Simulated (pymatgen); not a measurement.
# What a change of the lattice constants does to the lines of V₃Ga

V₃Ga, orthorhombic, space group Cmmm (No. 65), with a = 3.154 Å, b = 4.187 Å and c = 8.418 Å (computed by DFT). Kinematic patterns for Mo Kα radiation (0.7107 Å), computed for this cell and for copies with all axes scaled by −1.0 % and +2.0 %.

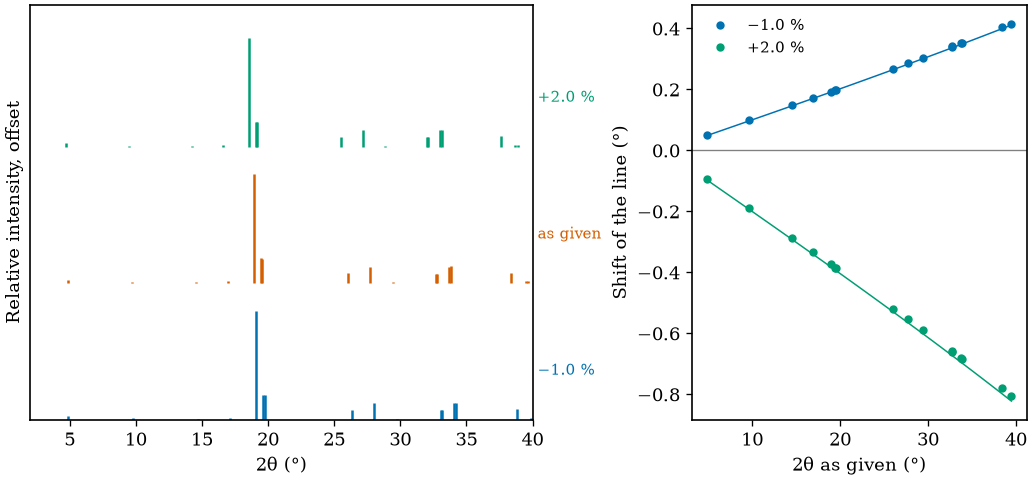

When every axis grows by 2.0 %, (001) at 4.84° moves by −0.10° and (008) at 39.48° by −0.80°. Differentiating Bragg's law gives Δ(2θ) = −2 tan θ · Δd/d (the curves on the right), so the same strain shifts lines at high angles most. That's why lattice constants are best taken from them. The run says nothing on whether this crystal structure is the stable one.

What the underlying runs cost (pymatgen, X-ray powder pattern, V3Ga): 3 runs, 1.3 to 1.4 s each, on 1 thread of Intel Xeon 6975P-C (Granite Rapids), shared host.
